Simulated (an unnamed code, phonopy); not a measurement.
# Quasi-harmonic thermodynamics of CdO (Monteponite, Fm-3m), part 3 of 4

Wanted: α(T), C_P(T) and B(T) of CdO (Monteponite) in the quasi-harmonic approximation.

Measurements to reproduce:
- heat capacity C_P per formula unit 43.7 J/mol/K near room temperature (given in “High-Throughput Prediction of Finite-Temperature Properties using the Quasi-Harmonic Approximation”, 2016, arXiv:1603.06924)

unnamed code; DFT LDA, scalar-relativistic, plane waves, PAW (the session's first sound run).

So far, principal linear expansion coefficients at 298 K (× 1e-6/K): step 5 (phonons on strained cells, q-mesh 2×2×2) 13.3.

## (7) The quasi-harmonic study, q-mesh 4×4×4

The study relaxes the crystal at several strains, solves the phonons on some of them and minimises the free energy at each temperature (static energy, vibrations, the electrons in a metal, and PV under a set pressure); the q-mesh sets how far the force constants reach.

This step: DFT LDA, scalar-relativistic, plane waves, PAW (unnamed code).

input.yaml

```yaml
crystal:
  lattice:
    - [0.0, 2.3169478533, 2.3169478533]
    - [2.3169478533, 0.0, 2.3169478533]
    - [2.3169478533, 2.3169478533, 0.0]
  atoms:
    - { symbol: Cd, position: [0.0, 0.0, 0.0] }
    - { symbol: O, position: [0.5, 0.5, 0.5] }
kpoints:
  mp_grid: { grid: [16, 16, 16] }
hamiltonian:
  xc: lda
scf:
  occupations: { method: methfessel_paxton, width: 0.2 }
  lower_state_search: "off"
output:
  eigenvalues: true
phonons:
  method: dfpt
  qmesh: [4, 4, 4]
  temperatures: { t_max: 1200.0, t_step: 50 }
  thermal_expansion: {}
```

Command:

```sh
dft run input.yaml --threads 8 --pin off --max-ram 16384MiB --backend cpu --events-out ev --progress --plain --runs-dir out
```

Numbers of over 12 decimals in the logs are rounded to 6 here.

The program printed:

```text
[...]
Crystal: 2 atoms, lattice volume = 24.876 Å³
Basis set: ecut = 487.2 eV, 609 PW (Γ), exchange–correlation on 48×48×48 points (8 copies of the dense FFT grid, shifted against one another)
Bands: 17, of which v1, the nominal top of the filled ones, is band 13 counted from 1 (12 counted from 0)
Symmetry: 48 space group operations
[...]
k-points: 145 of 4096
[...]
SCF iter   1: F=—  HF=-8672.768050 eV  |F-HF|=—  |Δ(HF+E_count)|=         —  Δρ=1.90e-2  dr2=7.71e-2  ethr=1.77e-3  ⟨swp⟩=4.2  Hψ=10383  notcnv=0
[...]
SCF iter   9: F=-8672.746040 eV  HF=-8672.746040 eV  |F-HF|=0.00e0  |Δ(HF+E_count)|=  1.46e-11  S|Δr|=    0.00e0  Δρ=7.72e-8  dr2=9.36e-13  ethr=1.00e-12  ⟨swp⟩=5.0  Hψ=9117  notcnv=0
SCF 1 converged in 9 iterations: F = -8672.746040 eV  dr2 = 9.36e-13
[...]
relax step   1: F+E_penalty+E_count = -8672.74603989 eV  Δ(F+E_penalty+E_count) = +0.000e0 eV  max|allowed force component| = 1.015e-28 eV/Å  Δτ_max = 0.0000 Å  (9 SCF iters, accepted)
SCF converged after 9 iterations
[...]
Free energy (F): -8672.746040 eV
[...]
Internal energy: -8672.748802 eV  (E = F + TS)
E sigma→0 (E₀):  -8672.746730 eV
Entropy (-TS):   0.002762 eV (1.381 meV/atom)
Fermi energy:    13.200904 eV
[...]
--- Stress (GPa, compression-positive) ---
        0.003333      -0.000000       0.000000
       -0.000000       0.003333       0.000000
        0.000000      -0.000000       0.003333
  P = ⅓ Tr σ = 0.0033 GPa (0.033 kbar)
--- Band table (eV; the first three rows and the last of 145) ---
  k-point 0: bands = [... 9 lower, 6.7369, 11.5829, 11.5829, 11.5829, 12.7293, 27.5179, 30.3426, 30.3426]
  k-point 1: bands = [... 9 lower, 6.6999, 11.1321, 11.6502, 11.6502, 13.2375, 27.1559, 29.7461, 29.9687]
  k-point 2: bands = [... 9 lower, 6.6338, 10.4584, 11.8366, 11.8366, 14.0888, 26.0820, 29.1041, 29.1041]
  k-point 144: bands = [... 9 lower, 7.4562, 9.9141, 9.9141, 11.1436, 19.2036, 22.0610, 22.0610, 23.9875]
── thermal expansion: 3 new cells, 3 in all ──
thermal expansion: relaxation of cell 2
thermal expansion: relaxation of cell 3
── thermal expansion: 2 new cells, 5 in all ──
thermal expansion: relaxation of cell 4
thermal expansion: electrons of cell 4
thermal expansion: phonons of cell 4
thermal expansion: relaxation of cell 5
thermal expansion: electrons of cell 1
thermal expansion: electrons of cell 2
thermal expansion: electrons of cell 3
thermal expansion: electrons of cell 5
thermal expansion: phonons of cell 5
── thermal expansion: 6 new cells, 11 in all ──
thermal expansion: relaxation of cell 6
thermal expansion: relaxation of cell 7
thermal expansion: relaxation of cell 8
thermal expansion: relaxation of cell 9
thermal expansion: relaxation of cell 10
thermal expansion: relaxation of cell 11
thermal expansion: electrons of cell 6
thermal expansion: electrons of cell 7
thermal expansion: electrons of cell 8
thermal expansion: electrons of cell 9
thermal expansion: electrons of cell 10
thermal expansion: electrons of cell 11
thermal expansion: phonons of cell 6
thermal expansion: phonons of cell 7
thermal expansion: phonons of cell 8
--- Relaxed structure (1 steps of the walk, 1 accepted, 0 SCFs on fresh bases) ---
  F+E_penalty+E_count = -8672.74603989 eV   max|allowed force component| = 1.015e-28 eV/Å
  atoms:
    - { symbol: Cd, position: [0.0, 0.0, 0.0] }
    - { symbol: O, position: [0.500000, 0.500000, 0.500000] }
--- Thermal expansion: 11 cells in 3 rounds, 0 GPa ---
  no lower state was looked for at cell 4: scf.lower_state_search: off
  without vibrations: a 3.27677, b 3.27677, c 3.27677 Å, V 24.8784 Å³, B 162.55 GPa
  at 0 K: a 3.28443, b 3.28443, c 3.28443 Å, V 25.0532 Å³, B 158.34 GPa
  zero-point expansion: a +0.234, b +0.234, c +0.234, V +0.703 %
[...]
0.00    3.28443    3.28443    3.28443    25.0532 |    0.00    0.00    0.00    0.00 |   23.26 |     0.000     0.000 |   158.34   158.34
   150.00    3.28650    3.28650    3.28650    25.1008 |    9.06    9.06    9.06   27.19 |   34.08 |    34.414    34.154 |   155.34   156.53
   298.15    3.29205    3.29205    3.29205    25.2282 |   13.00   13.00   13.00   38.99 |       - |    45.663    44.638 |   148.84   152.26
   400.00    3.29665    3.29665    3.29665    25.3340 |   14.34   14.34   14.34   43.01 |   41.19 |    48.526    46.903 |   143.78   148.76
   550.00    3.30416    3.30416    3.30416    25.5074 |   15.96   15.96   15.96   47.89 |   43.95 |    51.000    48.372 |   135.61   142.98
   700.00    3.31250    3.31250    3.31250    25.7011 |   17.70   17.70   17.70   53.09 |   46.65 |    52.918    49.054 |   126.52   136.49
   850.00    3.32181    3.32181    3.32181    25.9185 |   19.85   19.85   19.85   59.54 |   49.59 |    54.912    49.440 |   116.36   129.23
  1000.00    3.33240    3.33240    3.33240    26.1672 |   22.76   22.76   22.76   68.27 |   53.03 |    57.397    49.694 |   104.87   121.13
  1150.00    3.34480    3.34480    3.34480    26.4603 |   27.06   27.06   27.06   81.18 |   57.33 |    60.955    49.886 |    91.66   112.00
  1200.00    3.34949    3.34949    3.34949    26.5717 |   29.01   29.01   29.01   87.03 |   59.05 |    62.563    49.942 |    86.77   108.69
[...]
vibrations' free energy: its fit leaves 0.0057 meV an atom at the most
[...]
free energies summed between the sampled wave vectors
[...]
the FFT grids of the static calculations differ: 24 × 24 × 24, 25 × 25 × 25
```

Elapsed: 22 min, on 8 threads of Arm Neoverse V2, shared host; peak memory 4.5 GiB.

This step gave:

```yaml
volume_expansion_coefficient_at_298_k: 38.99 1e-6/K
c_p_at_298_k: 22.83 J/mol-atom/K
entropy_at_298_k: 28.59 J/mol-atom/K
isothermal_bulk_modulus_at_298_k: 148.8 GPa
grueneisen_parameter_at_298_k: 1.975
volume_at_298_k: 12.61 Å³/atom
principal_linear_expansion_coefficients_at_298_k: 13, 13, 13 1e-6/K
```

Strained cells of the study; zero-point energy where phonons were solved; the pressures are stresses at a fixed cutoff and can carry an offset from the finite basis. Expansion cells, by row:

```tsv
cell	|a| (Å)	|b| (Å)	|c| (Å)	V (Å³/atom)	E - E_lowest (meV/atom)	pressure, compression positive (GPa)	gap (eV)	zero-point energy (meV/atom)
1	3.277	3.277	3.277	12.44	0	-0.047	-	-
2	3.303	3.303	3.303	12.74	3.522	-3.718	-	-
3	3.251	3.251	3.251	12.14	3.696	4.068	-	-
4	3.277	3.277	3.277	12.44	0.001	-0.095	-	42.29
5	3.293	3.293	3.293	12.63	1.444	-2.438	-	40.98
6	3.317	3.317	3.317	12.91	8.289	-5.537	-	39.09
7	3.337	3.337	3.337	13.14	18.25	-7.908	-	37.48
8	3.358	3.358	3.358	13.39	31.82	-10.06	-	35.86
9	3.244	3.244	3.244	12.07	5.711	5.126	-	-
10	3.261	3.261	3.261	12.26	1.382	2.424	-	-
11	3.385	3.385	3.385	13.71	54.69	-12.58	-	-
```

Quasi-harmonic; a, b, c are the run's own cell vectors. Expansion, by row:

```tsv
T (K)	a (Å)	b (Å)	c (Å)	alpha (deg)	beta (deg)	gamma (deg)	cell volume (Å³/cell)	alpha_a (1e-6/K)	alpha_b (1e-6/K)	alpha_c (1e-6/K)	alpha_V (1e-6/K)	C_P (J/mol-atom/K)	C_V (J/mol-atom/K)	S (J/mol-atom/K)	B_T (GPa)	B_S (GPa)	Grueneisen	extrapolation	fit error (1e-6/K)
0	3.284	3.284	3.284	60	60	60	25.05	0	0	0	0	0	0	0	158.3	158.3	-	0	0
50	3.285	3.285	3.285	60	60	60	25.06	2.24	2.24	2.24	6.71	5.468	5.465	2.433	158.2	158.2	1.464	0	0.01
100	3.285	3.285	3.285	60	60	60	25.07	6.16	6.16	6.16	18.47	12.6	12.56	8.574	157.1	157.6	1.743	0	0.01
150	3.287	3.287	3.287	60	60	60	25.1	9.06	9.06	9.06	27.19	17.21	17.08	14.63	155.3	156.5	1.87	0	0.01
200	3.288	3.288	3.288	60	60	60	25.14	10.91	10.91	10.91	32.74	20	19.75	20	153.3	155.2	1.924	0	0.02
250	3.29	3.29	3.29	60	60	60	25.18	12.14	12.14	12.14	36.42	21.73	21.35	24.66	151.1	153.8	1.954	0	0.03
298.1	3.292	3.292	3.292	60	60	60	25.23	13	13	13	38.99	22.83	22.32	28.59	148.8	152.3	1.975	0	0.04
300	3.292	3.292	3.292	60	60	60	25.23	13.03	13.03	13.03	39.08	22.87	22.35	28.73	148.8	152.2	1.976	0	0.04
350	3.294	3.294	3.294	60	60	60	25.28	13.73	13.73	13.73	41.19	23.66	23	32.32	146.3	150.5	1.994	0	0.04
400	3.297	3.297	3.297	60	60	60	25.33	14.34	14.34	14.34	43.01	24.26	23.45	35.52	143.8	148.8	2.011	0	0.04
450	3.299	3.299	3.299	60	60	60	25.39	14.89	14.89	14.89	44.68	24.74	23.77	38.4	141.2	146.9	2.028	0	0.04
500	3.302	3.302	3.302	60	60	60	25.45	15.43	15.43	15.43	46.28	25.14	24.01	41.03	138.4	145	2.045	0	0.04
550	3.304	3.304	3.304	60	60	60	25.51	15.96	15.96	15.96	47.89	25.5	24.19	43.45	135.6	143	2.062	0	0.04
600	3.307	3.307	3.307	60	60	60	25.57	16.51	16.51	16.51	49.54	25.83	24.33	45.68	132.7	140.9	2.08	0	0.05
650	3.31	3.31	3.31	60	60	60	25.63	17.09	17.09	17.09	51.26	26.15	24.44	47.76	129.7	138.7	2.099	0	0.07
700	3.312	3.312	3.312	60	60	60	25.7	17.7	17.7	17.7	53.09	26.46	24.53	49.71	126.5	136.5	2.119	0	0.09
750	3.315	3.315	3.315	60	60	60	25.77	18.35	18.35	18.35	55.06	26.78	24.6	51.54	123.3	134.2	2.141	0	0.12
800	3.319	3.319	3.319	60	60	60	25.84	19.07	19.07	19.07	57.2	27.11	24.66	53.28	119.9	131.7	2.163	0	0.15
850	3.322	3.322	3.322	60	60	60	25.92	19.85	19.85	19.85	59.54	27.46	24.72	54.94	116.4	129.2	2.187	0	0.18
900	3.325	3.325	3.325	60	60	60	26	20.71	20.71	20.71	62.13	27.83	24.77	56.52	112.7	126.6	2.213	0	0.19
950	3.329	3.329	3.329	60	60	60	26.08	21.67	21.67	21.67	65.02	28.24	24.81	58.03	108.9	123.9	2.241	0	0.18
1000	3.332	3.332	3.332	60	60	60	26.17	22.76	22.76	22.76	68.27	28.7	24.85	59.49	104.9	121.1	2.27	0	0.12
1050	3.336	3.336	3.336	60	60	60	26.26	23.99	23.99	23.99	71.97	29.21	24.88	60.9	100.7	118.2	2.303	0	0.07
1100	3.34	3.34	3.34	60	60	60	26.36	25.41	25.41	25.41	76.22	29.8	24.91	62.27	96.29	115.2	2.338	0	0.29
1150	3.345	3.345	3.345	60	60	60	26.46	27.06	27.06	27.06	81.18	30.48	24.94	63.62	91.66	112	2.377	0	0.67
1200	3.349	3.349	3.349	60	60	60	26.57	29.01	29.01	29.01	87.03	31.28	24.97	64.93	86.77	108.7	2.42	0	1.27
```

Table of expansion coefficient by temperature; values in 1e-6/K:

```tsv
temperature (K)	volume	principal 1
0	0	0
100	18.5	6.16
200	32.7	10.9
298	39.0	13
350	41.2	13.7
450	44.7	14.9
550	47.9	16.0
600	49.5	16.5
700	53.1	17.7
800	57.2	19.1
900	62.1	20.7
1000	68.3	22.8
1100	76.2	25.4
1200	87.0	29.0
```

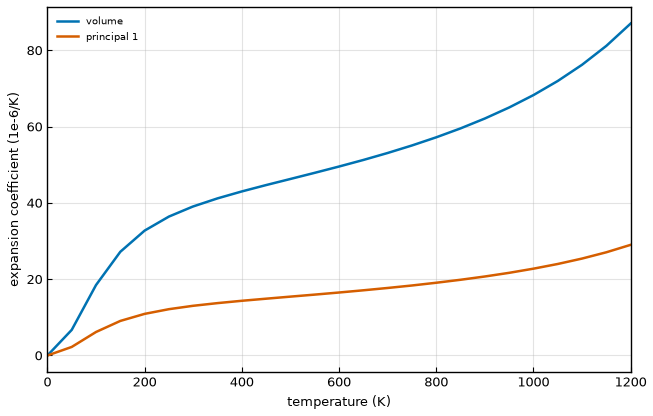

Expansion coefficient against temperature.

Changing the q-mesh (2×2×2 → 4×4×4) takes the volume expansion at 298 K from 40.0 to 39.0 × 10⁻⁶/K and B_T from 149 to 149 GPa.

## (8) Free-energy fit

This step: DFT LDA, scalar-relativistic, plane waves, PAW (phonopy 4.10.0).

Numbers from this step:

```yaml
volume_expansion_coefficient_at_300_k: 38.96 1e-6/K
isothermal_bulk_modulus_at_300_k: 148.8 GPa
c_p_at_300_k: 22.92 J/mol-atom/K
grueneisen_parameter_at_300_k: 1.973
```

Table of energy (each curve on its own zero) by volume; values in meV/atom:

```tsv
volume (Å³/atom)	static	F at 0 K	F at 300 K	F at 1200 K
12.441	0	3.19	6.56	23.7
12.629	1.44	3.31	5.42	15.9
12.905	8.29	8.24	8.36	8.69
13.143	18.2	16.6	14.8	5.85
13.386	31.8	28.5	24.6	5.62
```

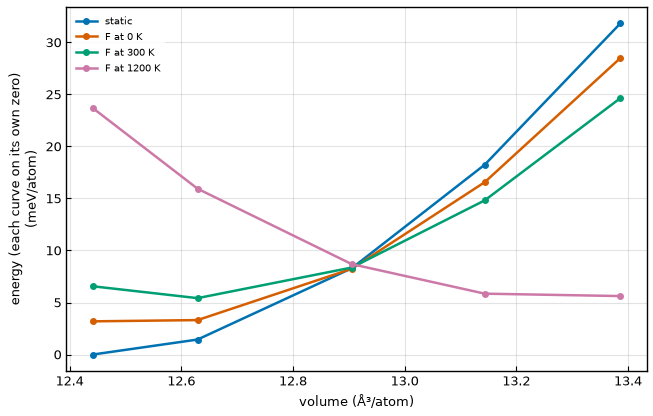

Energy (each curve on its own zero), plotted against volume.

Phonopy-qha, vinet fit of F(V) at each temperature. Qha vinet, by row:

```tsv
T (K)	fitted volume (Å³/atom)	alpha_V (1e-6/K)	B_T (GPa)	C_P (J/mol-atom/K)	Grueneisen
100	12.54	17.93	157.1	12.41	1.693
150	12.55	26.66	155.4	17.17	1.835
200	12.57	32.42	153.3	20.03	1.907
250	12.59	36.23	151.2	21.78	1.947
300	12.62	38.96	148.8	22.92	1.973
350	12.64	41.11	146.4	23.71	1.994
400	12.67	42.95	143.8	24.3	2.013
450	12.69	44.64	141.2	24.78	2.031
500	12.72	46.26	138.5	25.17	2.049
550	12.75	47.88	135.6	25.53	2.067
600	12.78	49.55	132.7	25.85	2.086
650	12.82	51.29	129.6	26.17	2.106
700	12.85	53.15	126.4	26.48	2.127
750	12.89	55.14	123.2	26.8	2.149
800	12.92	57.3	119.8	27.13	2.173
850	12.96	59.67	116.2	27.48	2.198
900	13	62.27	112.6	27.85	2.226
950	13.04	65.17	108.8	28.26	2.255
1000	13.08	68.4	104.9	28.72	2.286
1050	13.13	72.04	100.8	29.23	2.32
1100	13.18	76.17	96.55	29.8	2.357
1150	13.23	80.89	92.16	30.46	2.397
```

The volume expansion coefficient by temperature; values in 1e-6/K:

```tsv
temperature (K)	phonopy-qha, Vinet	unnamed code's own study
100	17.9	18.5
150	26.7	27.2
200	32.4	32.7
250	36.2	36.4
300	39.0	39.1
350	41.1	41.2
400	43.0	43.0
450	44.6	44.7
500	46.3	46.3
550	47.9	47.9
600	49.5	49.5
650	51.3	51.3
700	53.1	53.1
750	55.1	55.1
800	57.3	57.2
850	59.7	59.5
900	62.3	62.1
950	65.2	65.0
1000	68.4	68.3
1050	72.0	72.0
1100	76.2	76.2
1150	80.9	81.2
```

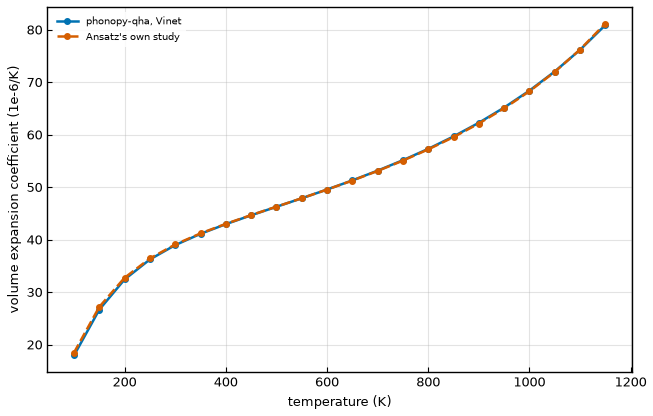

Volume expansion coefficient against temperature.

The fit gives a volume expansion of 39.0 × 10⁻⁶/K at 300 K, against 39.0 at 298 K from the study itself, whose static fit uses more cells.

[end of part 3 of 4]

[Logs are printed without paths, hosts, clocks, repeated set-up lines and the standing remarks that a program may print on its own settings, such as how far it seeks lower states.]

[Hosts, paths, dates, database ids (printed as entryN), source tags and the programs' standing remarks are cut or masked in the printed files.]

[A step with changed settings may run another functional than the one named; its input shows which.]
